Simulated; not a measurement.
# InAgTe2 (I-42d): the dielectric response by several routes, part 2 of 2

Wanted: ε∞ of InAgTe2 (I-42d) from perturbation theory, a sum over states and the RPA step of G0W0, with cost.

Linear response on PBE, plane waves, PAW. Known limits of the many-body steps: not at the basis limit; d shell near the gap, gap tends to lie low; no spin-orbit coupling; coarse k mesh.

So far. Step 2 (Response to a homogeneous field): One over ε∞ averages 0.10, well under the quarter of exact exchange in PBE0, which by this rule of thumb may open the gap too far. Step 3 (Independent-particle spectrum): The sum gives ε∞ = 11.11 and 11.38 without local fields.

In doubt: one-shot GW on d or f shells is unsure (step 4), so the values of those runs are not to be relied on; the program warns that the response may not be converged on this k-mesh (step 2), which bears on dielectric and field responses.

## 3. Independent-particle spectrum (continued)

Level of this step: independent-particle optics on PBE, plane waves, PAW; PAW set soft_1.

Independent particles, no local fields, Gaussian width 0.2 eV. Table of loss function by photon energy; read off at these points:

```csv
photon energy (eV),xx=yy,zz
0.0,0,0
1.0,0.0137,0.0150
2.0,0.0415,0.0464
3.0,0.0656,0.0496
4.0,0.0559,0.0920
5.0,0.101,0.109
6.0,0.140,0.125
7.0,0.165,0.186
8.0,0.244,0.265
9.0,0.311,0.295
10.0,0.495,0.475
11.0,0.912,0.900
12.0,1.42,1.45
13.0,1.48,1.36
13.6,1.58,1.60
14.0,1.53,1.58
14.6,1.64,1.56
15.0,1.54,1.53
16.0,1.21,1.32
17.0,0.997,0.915
18.0,0.898,0.893
19.0,0.808,0.850
20.0,0.814,0.832
21.0,0.610,0.604
22.0,0.488,0.472
23.0,0.423,0.428
24.0,0.343,0.337
25.0,0.372,0.358
```

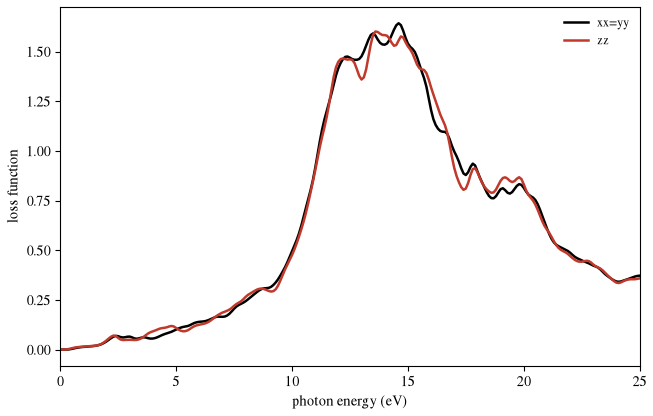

Loss function against photon energy.

## 4. RPA screening from the G0W0 run

Now the one-shot GW correction: screening in the RPA, then the self-energy of the levels asked for. This step takes PAW set soft_1 files.

This step: G0W0 on PBE, plane waves, PAW; PAW set soft_1.

input.yaml

```yaml
crystal:
  lattice:
    - [-3.2336, 3.2336, 6.31655]
    - [3.2336, -3.2336, 6.31655]
    - [3.2336, 3.2336, -6.31655]
  atoms:
    - { symbol: In, position: [0.5, 0.5, 0.0] }
    - { symbol: In, position: [0.25, 0.75, 0.5] }
    - { symbol: Ag, position: [0.0, 0.0, 0.0] }
    - { symbol: Ag, position: [0.75, 0.25, 0.5] }
    - { symbol: Te, position: [0.375, 0.3868, 0.5118] }
    - { symbol: Te, position: [0.6132, 0.125, 0.9882] }
    - { symbol: Te, position: [0.875, 0.8632, 0.4882] }
    - { symbol: Te, position: [0.1368, 0.625, 0.0118] }
kpoints:
  mp_grid: { grid: [4, 4, 4] }
hamiltonian:
  xc: pbe
  pseudopotentials: { kind: paw, paw: { folder: soft_1 } }
scf:
  occupations: { method: fixed }
gw:
  n_empty_bands: 993
  ecut_chi: 140.0
  qp_bands: [v2, c2]
  qp_kpoints: band_edges
  screening: { model: contour_deformation }
```

The run is started by

```sh
dft run input.yaml --threads 3 --pin off --max-ram 92160MiB --backend cuda --events-out ev --progress --plain --runs-dir out --devices 1 --max-vram 13GiB
```

Numbers of over 12 decimals in the logs are rounded to 6 here.

The program printed:

```text
GPUs: using 1 of 1 available (devices: 1).
[...]
GPU FFT provider: cuFFT
GPU libraries: cuBLAS 13.8.2, cuFFT 12.4.0, cuSOLVER 12.3.4
Crystal: 8 atoms, lattice volume = 264.188 Å³
Basis set: ecut = 420 eV, 5149 PW (Γ)
Bands: 77, of which v1, the nominal top of the filled ones, is band 64 counted from 1 (63 counted from 0)
Symmetry: 8 space group operations
[...]
k-points: 13 of 64 (time reversal used)
[...]
11    66      9.5496   -10.3537    -3.6766   -14.0753  0.7326     9.5948     9.5946  root
    12    63      6.7253   -18.9148     2.1777   -16.1838  0.7090     6.1144     6.1720  root ?
    12    64      6.7253   -18.9148     2.1777   -16.1838  0.7090     6.1144     6.1720  root ?
    12    65      9.5827   -10.2355    -3.5568   -13.8127  0.7338     9.6032     9.6031  root
    12    66      9.5827   -10.2355    -3.5568   -13.8127  0.7338     9.6032     9.6031  root
[key lines of the parts left out:]
SCF converged after 9 iterations
Free energy (F): -54299.237822 eV
Fermi energy:    7.648886 eV
```

Wall time 3.1 min (1 × NVIDIA H100 80GB HBM3 (shared by 6 runs) with 3 threads of AMD EPYC 7R13 (Zen 3), shared host); peak memory 4.9 GiB.

This step gave:

- bands summed: 1057
- RPA ε∞ on this mesh (eigenvalues): 19.94, 19.94, 29.12
- plane waves in the screening matrix: 1009
- G0W0 gap on the mesh: 0.9129 eV
- k of the valence top: 0, 0, 0
- k of the conduction bottom: 0, 0, 0
- starting gap on the mesh: 0.4179 eV
- least direct G0W0 gap on the computed points: 0.9129 eV

The gap on the mesh goes from 0.42 eV to 0.91 eV, a correction of +0.50 eV. Between the two edge states, bare exchange in place of the xc potential would open the gap by 5.61 eV, and correlation takes back 5.12 eV.

Mean over the mesh in bins of 0.25 1/Å. Table of static inverse dielectric function, diagonal by length of q+G:

```csv
length of q+G (Å⁻¹),"static inverse dielectric function, diagonal"
0.29,0.145
0.52,0.209
0.76,0.287
1.01,0.370
1.27,0.454
1.51,0.530
1.76,0.602
2.01,0.664
2.25,0.714
2.50,0.757
2.75,0.795
3.00,0.828
3.25,0.857
3.50,0.882
3.75,0.903
4.00,0.921
4.25,0.935
4.50,0.946
4.75,0.955
5.00,0.963
5.25,0.970
5.50,0.975
5.75,0.980
5.97,0.983
```

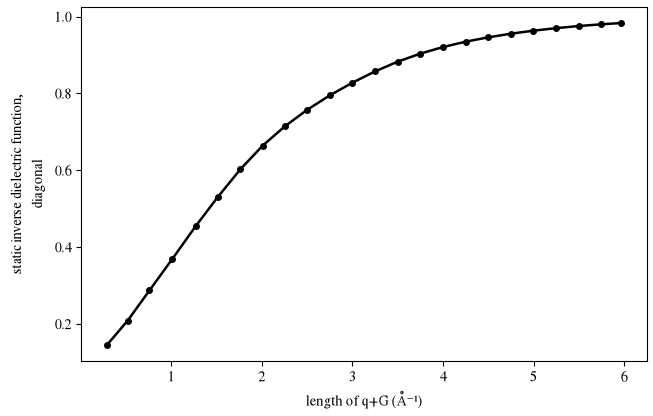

Static inverse dielectric function, diagonal, plotted against length of q+G.

## 5. The values together

Times are wall times on 1 × NVIDIA H100 80GB HBM3 (shared by 6 runs) with 3 threads of AMD EPYC 7R13 (Zen 3), shared host, good to a factor of about two.

```csv
method,mesh,"ε∞, low",middle,high,mean,time
perturbation theory (local fields and xc kernel),6×6×6 (response on 1200 points),10.42,10.42,10.53,10.46,4.2 min
sum over states (no local fields),6×6×6,11.11,11.11,11.38,11.20,81 s
"RPA with local fields, on the GW mesh",4×4×4,19.94,19.94,29.12,23.00,3.1 min
```

## 6. Results

```yaml
perturbation_theory_local_fields_and_xc_kernel: 10.42, 10.42, 10.53
sum_over_states_no_local_fields: 11.11, 11.11, 11.38
rpa_with_local_fields_on_the_gw_mesh: 19.94, 19.94, 29.12
```

In words: Mean Born effective charge: In1 2.66, Ag3 1.26, Te5 -1.96 e. The most distinct maxima of the ε₂ (xx=yy) lie at 2.1 and 4.2 eV, the highest at 4.2 eV. The loss function (xx=yy) has its highest peak at 14.6 eV. The sum without local fields gives 11.20 in the mean against 10.46 by perturbation theory; local fields lower ε∞ and the xc kernel gives part of it back, though the sum also carries the error of its own mesh. The RPA values on the 4×4×4 mesh average 2.20 times those of perturbation theory (means 23.00 and 10.46, which can hide unlike anisotropies). Without the xc kernel RPA should lie a little lower; it lies higher here. Perturbation theory sums its response on a denser mesh of its own, so the coarser sum of the GW run is the likely cause. Ions are clamped, so the lattice part of the static constant is not in these numbers.

[Paths, hosts, dates, memory and timing lines, banners, echoed tables and standing remarks are left out of the program output.]

[Logs are printed without paths, hosts, clocks, repeated set-up lines and the standing remarks that a program may print on its own settings, such as how far it seeks lower states.]

[Runs of the session that timed out or met a known fault of the program may be left out.]

[Cells called generated may have been cut or substituted from an entry of the Crystallography Open Database or the Materials Project.]

[Hosts, paths, dates, database ids (printed as entryN), source tags and the programs' standing remarks are cut or masked in the printed files.]
